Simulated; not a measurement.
# BeAs (quartet): PBE, BLYP, r2SCAN, B97M-V, PBE0, B3LYP over vertical spin and charge gaps, def2-QZVPP

Aim: run BeAs (quartet) with these functionals over vertical spin and charge gaps, and hold them against the top wave-function level at the same points.

Method: def2-QZVPP, all electrons in the functionals; program: unnamed code, Gaussian basis.

Plan: PBE, BLYP, r2SCAN, B97M-V, PBE0, B3LYP, at charge 0, quartet; charge 0, doublet; charge 0, sextet; charge 1, triplet; charge 1, quintet.

10 further runs of the same task are left out: 10 set aside as unsound or not needed.

## 1. What is computed

The geometry is a PBE0/def2-TZVP stationary point (not a proven minimum). No spin-orbit coupling is included. The filled d shell of As may be among the frozen orbitals whatever the setting's name suggests; the logs give the count.

2 atoms, charge 0, spin multiplicity 4.

Atoms are counted from 1 here; the program's logs count them from 0.

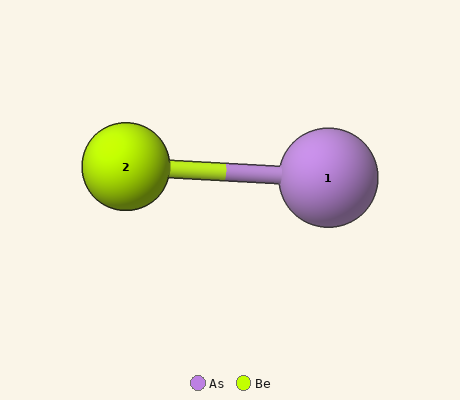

The structure; arsenic purple, beryllium green; atoms are numbered from 1 in the order of the file.

No dispersion term is added; B97M-V holds VV10 nonlocal correlation. B3LYP takes the VWN-RPA correlation.

The geometry shown and the zero of energy belong to the point charge 0, quartet. The yardstick, RCCSD(T), and other wave-function levels (R restricted, U unrestricted, valence and pair active spaces) come from earlier runs.

## 2. PBE, charge 0, quartet

in.yaml

```yaml
crystal:
  periodic: [false, false, false]
  atoms:
    - {symbol: As, position_ang: [0.000000, 0.000000, 0.000000]}
    - {symbol: Be, position_ang: [0.000000, 0.000000, 2.176900]}
basis:
  gaussian: {orbitals: "def2-QZVPP.json"}
magnetization: {spin_polarized: true, initial_magnetization: 3}
hamiltonian: {xc: {name: PBE}}
output: {orbitals: {seedname: orbitals}}
```

Launch:

```bash
> dft run in.yaml --threads 1 --pin off --events-out ev --progress --plain --max-ram 2393MiB
```

The program printed, cut to the lines that bear on the results:

```text
Functional definition: PBE
  name "PBE"
  cite "Perdew, Burke & Ernzerhof, Phys. Rev. Lett. 77, 3865 (1996) doi:10.1103/PhysRevLett.77.3865"
  parent pbe
[...]
651 factors; their error is unknown
[...]
mean field -61231.25967434 eV, -2250.2072889936 hartree, gradient 7.2e-6 eV, S^2 3.753301; 0 other end points of the search recorded, 0 dependent functions left out
reference -61231.25970961 eV, -2250.2072902896 hartree; 20, 17 occupied and 105, 108 virtual orbitals, 651 factors
Total energy: -61231.25970961 eV, -2250.2072902896 hartree
```

Wall time 2.1 s (1 thread of Arm Neoverse V2, shared host).

From the report: ⟨S²⟩ of the determinant 3.753 (pure quartet: 3.75).

## 3. PBE, charge 0, doublet

Edit in.yaml of step 2 so:

```diff
@@ -7,3 +7,3 @@
   gaussian: {orbitals: "def2-QZVPP.json"}
-magnetization: {spin_polarized: true, initial_magnetization: 3}
+magnetization: {spin_polarized: true, initial_magnetization: 1}
 hamiltonian: {xc: {name: PBE}}
```

Same command.

The program printed, cut to the lines that bear on the results:

```text
Functional definition: PBE
  name "PBE"
  cite "Perdew, Burke & Ernzerhof, Phys. Rev. Lett. 77, 3865 (1996) doi:10.1103/PhysRevLett.77.3865"
  parent pbe
[...]
651 factors; their error is unknown
[...]
mean field -61231.17059200 eV, -2250.2040152777 hartree, gradient 8.8e-6 eV, S^2 1.509278; 15 other end points of the search recorded, 0 dependent functions left out
reference -61231.17062460 eV, -2250.2040164759 hartree; 19, 18 occupied and 106, 107 virtual orbitals, 651 factors
Total energy: -61231.17062460 eV, -2250.2040164759 hartree
```

Run time: 19 s. Hardware: 1 thread of Arm Neoverse V2, shared host.

From the report: ⟨S²⟩ of the determinant 1.509 (pure doublet: 0.75). The determinant is far from a pure spin state, so its energy mixes those of several spin states (harmless only where they are near-degenerate, as at dissociation).

From charge 0, quartet: +2.1 kcal/mol.

## 4. PBE, charge 0, sextet

Edit in.yaml of step 3 so:

```diff
@@ -7,3 +7,3 @@
   gaussian: {orbitals: "def2-QZVPP.json"}
-magnetization: {spin_polarized: true, initial_magnetization: 1}
+magnetization: {spin_polarized: true, initial_magnetization: 5}
 hamiltonian: {xc: {name: PBE}}
```

Launched as before.

The program printed, cut to the lines that bear on the results:

```text
Functional definition: PBE
  name "PBE"
  cite "Perdew, Burke & Ernzerhof, Phys. Rev. Lett. 77, 3865 (1996) doi:10.1103/PhysRevLett.77.3865"
  parent pbe
[...]
651 factors; their error is unknown
[...]
mean field -61226.86424470 eV, -2250.0457599335 hartree, gradient 3.0e-5 eV, S^2 8.750717; 1 other end points of the search recorded, 0 dependent functions left out
reference -61226.86428025 eV, -2250.0457612401 hartree; 21, 16 occupied and 104, 109 virtual orbitals, 651 factors
Total energy: -61226.86428025 eV, -2250.0457612401 hartree
```

Run time: 2.7 s. Hardware: 1 thread of Arm Neoverse V2, shared host.

From the report: ⟨S²⟩ of the determinant 8.751 (pure sextet: 8.75).

From charge 0, quartet: +101.4 kcal/mol.

## 5. PBE, charge 1, triplet

Edit in.yaml of step 4 so:

```diff
@@ -7,3 +7,4 @@
   gaussian: {orbitals: "def2-QZVPP.json"}
-magnetization: {spin_polarized: true, initial_magnetization: 5}
+total_charge: 1
+magnetization: {spin_polarized: true, initial_magnetization: 2}
 hamiltonian: {xc: {name: PBE}}
```

The command is unchanged.

The program printed, cut to the lines that bear on the results:

```text
Functional definition: PBE
  name "PBE"
  cite "Perdew, Burke & Ernzerhof, Phys. Rev. Lett. 77, 3865 (1996) doi:10.1103/PhysRevLett.77.3865"
  parent pbe
[...]
651 factors; their error is unknown
[...]
mean field -61223.58094409 eV, -2249.9251008618 hartree, gradient 4.9e-5 eV, S^2 2.009050; 5 other end points of the search recorded, 0 dependent functions left out
reference -61223.58098423 eV, -2249.9251023367 hartree; 19, 17 occupied and 106, 108 virtual orbitals, 651 factors
Total energy: -61223.58098423 eV, -2249.9251023367 hartree
```

Wall time 6.5 s (1 thread of Arm Neoverse V2, shared host).

From the report: ⟨S²⟩ of the determinant 2.009 (pure triplet: 2.00).

From charge 0, quartet: +177.1 kcal/mol.

## 6. PBE, charge 1, quintet

Edit in.yaml of step 5 so:

```diff
@@ -8,3 +8,3 @@
 total_charge: 1
-magnetization: {spin_polarized: true, initial_magnetization: 2}
+magnetization: {spin_polarized: true, initial_magnetization: 4}
 hamiltonian: {xc: {name: PBE}}
```

Launched as before.

The program printed, cut to the lines that bear on the results:

```text
Functional definition: PBE
  name "PBE"
  cite "Perdew, Burke & Ernzerhof, Phys. Rev. Lett. 77, 3865 (1996) doi:10.1103/PhysRevLett.77.3865"
  parent pbe
[...]
651 factors; their error is unknown
[...]
mean field -61221.49463348 eV, -2249.8484303609 hartree, gradient 2.6e-5 eV, S^2 6.000646; 0 other end points of the search recorded, 0 dependent functions left out
reference -61221.49467846 eV, -2249.8484320137 hartree; 20, 16 occupied and 105, 109 virtual orbitals, 651 factors
Total energy: -61221.49467846 eV, -2249.8484320137 hartree
```

It took 1.9 s on 1 thread of Arm Neoverse V2, shared host.

From the report: ⟨S²⟩ of the determinant 6.001 (pure quintet: 6.00).

From charge 0, quartet: +225.2 kcal/mol.

## 7. BLYP, charge 0, quartet

in.yaml

```yaml
crystal:
  periodic: [false, false, false]
  atoms:
    - {symbol: As, position_ang: [0.000000, 0.000000, 0.000000]}
    - {symbol: Be, position_ang: [0.000000, 0.000000, 2.176900]}
basis:
  gaussian: {orbitals: "def2-QZVPP.json"}
magnetization: {spin_polarized: true, initial_magnetization: 3}
hamiltonian: {xc: {name: BLYP}}
```

Launched as before.

The program printed, cut to the lines that bear on the results:

```text
Functional definition: BLYP
  name "BLYP"
  cite "Becke, Phys. Rev. A 38, 3098 (1988) doi:10.1103/PhysRevA.38.3098"
  cite "Lee, Yang & Parr, Phys. Rev. B 37, 785 (1988) doi:10.1103/PhysRevB.37.785"
[...]
651 factors; their error is unknown
[...]
mean field -61242.52024272 eV, -2250.6211072488 hartree, gradient 3.9e-5 eV, S^2 3.752806; 0 other end points of the search recorded, 0 dependent functions left out
reference -61242.52048003 eV, -2250.6211159696 hartree; 20, 17 occupied and 105, 108 virtual orbitals, 651 factors
Total energy: -61242.52048003 eV, -2250.6211159696 hartree
```

Wall time 2.1 s (1 thread of Arm Neoverse V2, shared host).

From the report: ⟨S²⟩ of the determinant 3.753 (pure quartet: 3.75).

## 8. BLYP, charge 0, doublet

Edit in.yaml of step 7 so:

```diff
@@ -7,3 +7,3 @@
   gaussian: {orbitals: "def2-QZVPP.json"}
-magnetization: {spin_polarized: true, initial_magnetization: 3}
+magnetization: {spin_polarized: true, initial_magnetization: 1}
 hamiltonian: {xc: {name: BLYP}}
```

Launched as before.

The program printed, cut to the lines that bear on the results:

```text
Functional definition: BLYP
  name "BLYP"
  cite "Becke, Phys. Rev. A 38, 3098 (1988) doi:10.1103/PhysRevA.38.3098"
  cite "Lee, Yang & Parr, Phys. Rev. B 37, 785 (1988) doi:10.1103/PhysRevB.37.785"
[...]
651 factors; their error is unknown
[...]
mean field -61242.51208212 eV, -2250.6208073522 hartree, gradient 3.7e-6 eV, S^2 1.420597; 14 other end points of the search recorded, 0 dependent functions left out
reference -61242.51231584 eV, -2250.6208159414 hartree; 19, 18 occupied and 106, 107 virtual orbitals, 651 factors
Total energy: -61242.51231584 eV, -2250.6208159414 hartree
```

Wall time 22 s (1 thread of Arm Neoverse V2, shared host).

From the report: ⟨S²⟩ of the determinant 1.421 (pure doublet: 0.75). The determinant is far from a pure spin state, so its energy mixes those of several spin states (harmless only where they are near-degenerate, as at dissociation).

From charge 0, quartet: +0.2 kcal/mol.

## 9. BLYP, charge 0, sextet

Edit in.yaml of step 8 so:

```diff
@@ -7,3 +7,3 @@
   gaussian: {orbitals: "def2-QZVPP.json"}
-magnetization: {spin_polarized: true, initial_magnetization: 1}
+magnetization: {spin_polarized: true, initial_magnetization: 5}
 hamiltonian: {xc: {name: BLYP}}
```

Launched as before.

The program printed, cut to the lines that bear on the results:

```text
Functional definition: BLYP
  name "BLYP"
  cite "Becke, Phys. Rev. A 38, 3098 (1988) doi:10.1103/PhysRevA.38.3098"
  cite "Lee, Yang & Parr, Phys. Rev. B 37, 785 (1988) doi:10.1103/PhysRevB.37.785"
[...]
651 factors; their error is unknown
[...]
mean field -61237.84566825 eV, -2250.4493198057 hartree, gradient 2.0e-5 eV, S^2 8.750554; 1 other end points of the search recorded, 0 dependent functions left out
reference -61237.84592471 eV, -2250.4493292304 hartree; 21, 16 occupied and 104, 109 virtual orbitals, 651 factors
Total energy: -61237.84592471 eV, -2250.4493292304 hartree
```

It took 3.2 s on 1 thread of Arm Neoverse V2, shared host.

From the report: ⟨S²⟩ of the determinant 8.751 (pure sextet: 8.75).

From charge 0, quartet: +107.8 kcal/mol.

## 10. BLYP, charge 1, triplet

Edit in.yaml of step 9 so:

```diff
@@ -7,3 +7,4 @@
   gaussian: {orbitals: "def2-QZVPP.json"}
-magnetization: {spin_polarized: true, initial_magnetization: 5}
+total_charge: 1
+magnetization: {spin_polarized: true, initial_magnetization: 2}
 hamiltonian: {xc: {name: BLYP}}
```

The command is unchanged.

The program printed, cut to the lines that bear on the results:

```text
Functional definition: BLYP
  name "BLYP"
  cite "Becke, Phys. Rev. A 38, 3098 (1988) doi:10.1103/PhysRevA.38.3098"
  cite "Lee, Yang & Parr, Phys. Rev. B 37, 785 (1988) doi:10.1103/PhysRevB.37.785"
[...]
651 factors; their error is unknown
[...]
mean field -61235.02441297 eV, -2250.3456405862 hartree, gradient 2.9e-5 eV, S^2 2.005839; 5 other end points of the search recorded, 0 dependent functions left out
reference -61235.02467315 eV, -2250.3456501478 hartree; 19, 17 occupied and 106, 108 virtual orbitals, 651 factors
Total energy: -61235.02467315 eV, -2250.3456501478 hartree
```

Wall time 6 s (1 thread of Arm Neoverse V2, shared host).

From the report: ⟨S²⟩ of the determinant 2.006 (pure triplet: 2.00).

From charge 0, quartet: +172.9 kcal/mol.

## 11. BLYP, charge 1, quintet

Edit in.yaml of step 10 so:

```diff
@@ -8,3 +8,3 @@
 total_charge: 1
-magnetization: {spin_polarized: true, initial_magnetization: 2}
+magnetization: {spin_polarized: true, initial_magnetization: 4}
 hamiltonian: {xc: {name: BLYP}}
```

Launched as before.

The program printed, cut to the lines that bear on the results:

```text
Functional definition: BLYP
  name "BLYP"
  cite "Becke, Phys. Rev. A 38, 3098 (1988) doi:10.1103/PhysRevA.38.3098"
  cite "Lee, Yang & Parr, Phys. Rev. B 37, 785 (1988) doi:10.1103/PhysRevB.37.785"
[...]
651 factors; their error is unknown
[...]
mean field -61232.75774483 eV, -2250.2623420685 hartree, gradient 6.9e-5 eV, S^2 6.000480; 0 other end points of the search recorded, 0 dependent functions left out
reference -61232.75801657 eV, -2250.2623520550 hartree; 20, 16 occupied and 105, 109 virtual orbitals, 651 factors
Total energy: -61232.75801657 eV, -2250.2623520550 hartree
```

Run time: 2.3 s. Hardware: 1 thread of Arm Neoverse V2, shared host.

From the report: ⟨S²⟩ of the determinant 6.000 (pure quintet: 6.00).

From charge 0, quartet: +225.1 kcal/mol.

## 12. r2SCAN, charge 0, quartet

in.yaml

```yaml
crystal:
  periodic: [false, false, false]
  atoms:
    - {symbol: As, position_ang: [0.000000, 0.000000, 0.000000]}
    - {symbol: Be, position_ang: [0.000000, 0.000000, 2.176900]}
basis:
  gaussian: {orbitals: "def2-QZVPP.json"}
magnetization: {spin_polarized: true, initial_magnetization: 3}
hamiltonian: {xc: {name: r2SCAN}}
```

Same command.

The program printed, cut to the lines that bear on the results:

```text
Functional definition: r2SCAN
  name "r2SCAN"
  cite "Furness, Kaplan, Ning, Perdew & Sun, J. Phys. Chem. Lett. 11, 8208 (2020) doi:10.1021/acs.jpclett.0c02405"
  cite "Furness, Kaplan, Ning, Perdew & Sun, J. Phys. Chem. Lett. 11, 9248 (2020) doi:10.1021/acs.jpclett.0c03077"
  parent r2scan
[...]
651 factors; their error is unknown
[...]
mean field -61240.74377452 eV, -2250.5558232465 hartree, gradient 2.5e-5 eV, S^2 3.757153; 0 other end points of the search recorded, 0 dependent functions left out
reference -61240.74379112 eV, -2250.5558238568 hartree; 20, 17 occupied and 105, 108 virtual orbitals, 651 factors
Total energy: -61240.74379112 eV, -2250.5558238568 hartree
```

It took 5.5 s on 1 thread of Arm Neoverse V2, shared host.

From the report: ⟨S²⟩ of the determinant 3.757 (pure quartet: 3.75).

## 13. r2SCAN, charge 0, doublet

Edit in.yaml of step 12 so:

```diff
@@ -7,3 +7,3 @@
   gaussian: {orbitals: "def2-QZVPP.json"}
-magnetization: {spin_polarized: true, initial_magnetization: 3}
+magnetization: {spin_polarized: true, initial_magnetization: 1}
 hamiltonian: {xc: {name: r2SCAN}}
```

The command is unchanged.

The program printed, cut to the lines that bear on the results:

```text
Functional definition: r2SCAN
  name "r2SCAN"
  cite "Furness, Kaplan, Ning, Perdew & Sun, J. Phys. Chem. Lett. 11, 8208 (2020) doi:10.1021/acs.jpclett.0c02405"
  cite "Furness, Kaplan, Ning, Perdew & Sun, J. Phys. Chem. Lett. 11, 9248 (2020) doi:10.1021/acs.jpclett.0c03077"
  parent r2scan
[...]
651 factors; their error is unknown
[...]
mean field -61240.63187131 eV, -2250.5517108795 hartree, gradient 1.2e-6 eV, S^2 1.761197; 6 other end points of the search recorded, 0 dependent functions left out
reference -61240.63188936 eV, -2250.5517115429 hartree; 19, 18 occupied and 106, 107 virtual orbitals, 651 factors
Total energy: -61240.63188936 eV, -2250.5517115429 hartree
```

Run time: 39 s. Hardware: 1 thread of Arm Neoverse V2, shared host; peak memory 0.26 GiB.

From the report: ⟨S²⟩ of the determinant 1.761 (pure doublet: 0.75). The determinant is far from a pure spin state, so its energy mixes those of several spin states (harmless only where they are near-degenerate, as at dissociation).

From charge 0, quartet: +2.6 kcal/mol.

## 14. r2SCAN, charge 0, sextet

Edit in.yaml of step 13 so:

```diff
@@ -7,3 +7,3 @@
   gaussian: {orbitals: "def2-QZVPP.json"}
-magnetization: {spin_polarized: true, initial_magnetization: 1}
+magnetization: {spin_polarized: true, initial_magnetization: 5}
 hamiltonian: {xc: {name: r2SCAN}}
```

Same command.

The program printed, cut to the lines that bear on the results:

```text
Functional definition: r2SCAN
  name "r2SCAN"
  cite "Furness, Kaplan, Ning, Perdew & Sun, J. Phys. Chem. Lett. 11, 8208 (2020) doi:10.1021/acs.jpclett.0c02405"
  cite "Furness, Kaplan, Ning, Perdew & Sun, J. Phys. Chem. Lett. 11, 9248 (2020) doi:10.1021/acs.jpclett.0c03077"
  parent r2scan
[...]
651 factors; their error is unknown
[...]
mean field -61236.42319956 eV, -2250.3970450455 hartree, gradient 1.3e-5 eV, S^2 8.751182; 1 other end points of the search recorded, 0 dependent functions left out
reference -61236.42321548 eV, -2250.3970456304 hartree; 21, 16 occupied and 104, 109 virtual orbitals, 651 factors
Total energy: -61236.42321548 eV, -2250.3970456304 hartree
```

Run time: 6.5 s. Hardware: 1 thread of Arm Neoverse V2, shared host.

From the report: ⟨S²⟩ of the determinant 8.751 (pure sextet: 8.75).

From charge 0, quartet: +99.6 kcal/mol.

## 15. r2SCAN, charge 1, triplet

Edit in.yaml of step 14 so:

```diff
@@ -7,3 +7,4 @@
   gaussian: {orbitals: "def2-QZVPP.json"}
-magnetization: {spin_polarized: true, initial_magnetization: 5}
+total_charge: 1
+magnetization: {spin_polarized: true, initial_magnetization: 2}
 hamiltonian: {xc: {name: r2SCAN}}
```

Launched as before.

The program printed, cut to the lines that bear on the results:

```text
Functional definition: r2SCAN
  name "r2SCAN"
  cite "Furness, Kaplan, Ning, Perdew & Sun, J. Phys. Chem. Lett. 11, 8208 (2020) doi:10.1021/acs.jpclett.0c02405"
  cite "Furness, Kaplan, Ning, Perdew & Sun, J. Phys. Chem. Lett. 11, 9248 (2020) doi:10.1021/acs.jpclett.0c03077"
  parent r2scan
[...]
651 factors; their error is unknown
[...]
mean field -61232.93662894 eV, -2250.2689159383 hartree, gradient 1.7e-5 eV, S^2 2.013934; 2 other end points of the search recorded, 0 dependent functions left out
reference -61232.93664419 eV, -2250.2689164988 hartree; 19, 17 occupied and 106, 108 virtual orbitals, 651 factors
Total energy: -61232.93664419 eV, -2250.2689164988 hartree
```

It took 7.5 s on 1 thread of Arm Neoverse V2, shared host.

From the report: ⟨S²⟩ of the determinant 2.014 (pure triplet: 2.00).

From charge 0, quartet: +180.0 kcal/mol.

## 16. r2SCAN, charge 1, quintet

Edit in.yaml of step 15 so:

```diff
@@ -8,3 +8,3 @@
 total_charge: 1
-magnetization: {spin_polarized: true, initial_magnetization: 2}
+magnetization: {spin_polarized: true, initial_magnetization: 4}
 hamiltonian: {xc: {name: r2SCAN}}
```

Same command.

The program printed, cut to the lines that bear on the results:

```text
Functional definition: r2SCAN
  name "r2SCAN"
  cite "Furness, Kaplan, Ning, Perdew & Sun, J. Phys. Chem. Lett. 11, 8208 (2020) doi:10.1021/acs.jpclett.0c02405"
  cite "Furness, Kaplan, Ning, Perdew & Sun, J. Phys. Chem. Lett. 11, 9248 (2020) doi:10.1021/acs.jpclett.0c03077"
  parent r2scan
[...]
651 factors; their error is unknown
[...]
mean field -61231.03177852 eV, -2250.1989139765 hartree, gradient 1.6e-5 eV, S^2 6.001146; 0 other end points of the search recorded, 0 dependent functions left out
reference -61231.03179622 eV, -2250.1989146269 hartree; 20, 16 occupied and 105, 109 virtual orbitals, 651 factors
Total energy: -61231.03179622 eV, -2250.1989146269 hartree
```

Wall time 4.2 s (1 thread of Arm Neoverse V2, shared host).

From the report: ⟨S²⟩ of the determinant 6.001 (pure quintet: 6.00).

From charge 0, quartet: +224.0 kcal/mol.

## 17. B97M-V, charge 0, quartet

in.yaml

```yaml
crystal:
  periodic: [false, false, false]
  atoms:
    - {symbol: As, position_ang: [0.000000, 0.000000, 0.000000]}
    - {symbol: Be, position_ang: [0.000000, 0.000000, 2.176900]}
basis:
  gaussian: {orbitals: "def2-QZVPP.json"}
magnetization: {spin_polarized: true, initial_magnetization: 3}
hamiltonian: {xc: {name: B97M-V}}
```

Same command.

The program printed, cut to the lines that bear on the results:

```text
Functional definition: B97M-V
  name "B97M-V"
  cite "Mardirossian & Head-Gordon, J. Chem. Phys. 142, 074111 (2015) doi:10.1063/1.4907719"
  cite "Becke, J. Chem. Phys. 107, 8554 (1997) doi:10.1063/1.475007"
  cite "Vydrov & Van Voorhis, J. Chem. Phys. 133, 244103 (2010) doi:10.1063/1.3521275"
  # Of w^i u^j: cxij and so on, Table III.
[...]
  gx(w, u) = cx00 + cx01*u + cx02*u^2 + (cx10 + cx11*u)*w
[...]
  gos(w, u) = cos00 + cos01*u + cos03*u^3 + cos10*w + cos32*w^3*u^2
[...]
      + integral(e_c_pw_mod_opposite_spin*gos(b97_w_opposite, b97_u_opposite)) + vv10(b, c)
651 factors; their error is unknown
[...]
mean field -61230.29802546 eV, -2250.1719490488 hartree, gradient 1.1e-5 eV, S^2 3.754759; 0 other end points of the search recorded, 0 dependent functions left out
reference -61230.29807472 eV, -2250.1719508594 hartree; 20, 17 occupied and 105, 108 virtual orbitals, 651 factors
Total energy: -61230.29807472 eV, -2250.1719508594 hartree
```

It took 8.5 s on 1 thread of Arm Neoverse V2, shared host.

From the report: ⟨S²⟩ of the determinant 3.755 (pure quartet: 3.75).

## 18. B97M-V, charge 0, doublet

Edit in.yaml of step 17 so:

```diff
@@ -7,3 +7,3 @@
   gaussian: {orbitals: "def2-QZVPP.json"}
-magnetization: {spin_polarized: true, initial_magnetization: 3}
+magnetization: {spin_polarized: true, initial_magnetization: 1}
 hamiltonian: {xc: {name: B97M-V}}
```

The command is unchanged.

The program printed, cut to the lines that bear on the results:

```text
Functional definition: B97M-V
  name "B97M-V"
  cite "Mardirossian & Head-Gordon, J. Chem. Phys. 142, 074111 (2015) doi:10.1063/1.4907719"
  cite "Becke, J. Chem. Phys. 107, 8554 (1997) doi:10.1063/1.475007"
  cite "Vydrov & Van Voorhis, J. Chem. Phys. 133, 244103 (2010) doi:10.1063/1.3521275"
  # Of w^i u^j: cxij and so on, Table III.
[...]
  gx(w, u) = cx00 + cx01*u + cx02*u^2 + (cx10 + cx11*u)*w
[...]
  gos(w, u) = cos00 + cos01*u + cos03*u^3 + cos10*w + cos32*w^3*u^2
[...]
      + integral(e_c_pw_mod_opposite_spin*gos(b97_w_opposite, b97_u_opposite)) + vv10(b, c)
651 factors; their error is unknown
[...]
mean field -61230.17978667 eV, -2250.1676038536 hartree, gradient 1.7e-5 eV, S^2 1.462562; 13 other end points of the search recorded, 0 dependent functions left out
reference -61230.17983326 eV, -2250.1676055656 hartree; 19, 18 occupied and 106, 107 virtual orbitals, 651 factors
Total energy: -61230.17983326 eV, -2250.1676055656 hartree
```

It took 79 s on 1 thread of Arm Neoverse V2, shared host; peak memory 0.3 GiB.

From the report: ⟨S²⟩ of the determinant 1.463 (pure doublet: 0.75). The determinant is far from a pure spin state, so its energy mixes those of several spin states (harmless only where they are near-degenerate, as at dissociation).

From charge 0, quartet: +2.7 kcal/mol.

(Continued in part 2 of 2.)
